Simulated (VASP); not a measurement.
# HfS₂: electron bands, by element

HfS₂, trigonal, space group P3̄m1 (No. 164), a = 3.635 Å and c = 5.850 Å. A PBE calculation by VASP (a plane-wave cutoff of 330 eV and 6 × 6 × 4 k-points). The size of the dots shows how much of each state lies on each element, as shares of the weight projected on atoms.

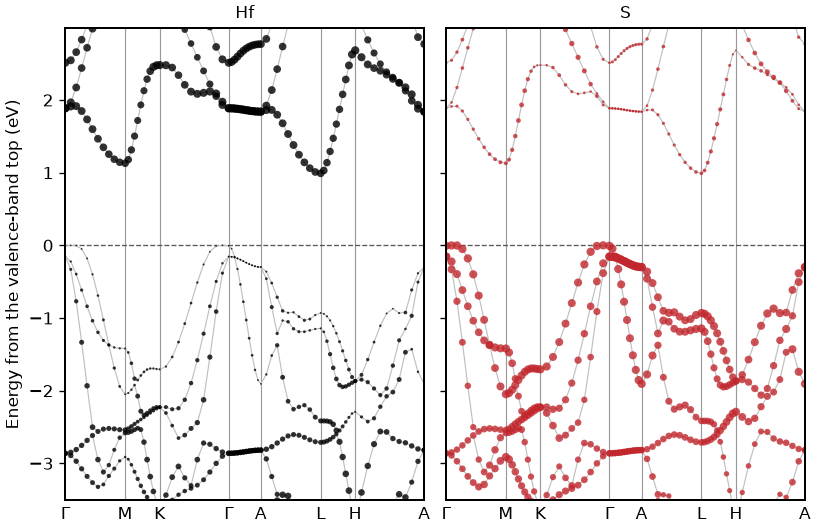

At the valence-band top, between Γ and K (about 9 % of the way from Γ), 96 % of the weight lies on S and 4 % on Hf. At the conduction-band bottom, at L, 82 % of the weight lies on Hf and 18 % on S. On the lines shown, the highest filled state is between Γ and K (about 9 % of the way from Γ), the lowest empty one at L. The gap between them is 0.99 eV and indirect; the smallest vertical gap is 1.89 eV, at Γ. Another maximum, between Γ and M (about 9 % of the way from Γ), lies only 1 meV lower. Gaps from PBE tend to fall short of measured ones, often by a third or more. Spin–orbit coupling is left out; with Hf in the crystal it would split and shift some of these bands, gaps included.

Run time: 8.4 s on 8 MPI ranks of Intel Xeon 6975P-C (Granite Rapids), shared host (VASP, SCF and bands, PBE, HfS2, 3 atoms, k-mesh 6×6×4, cutoff 330 eV).
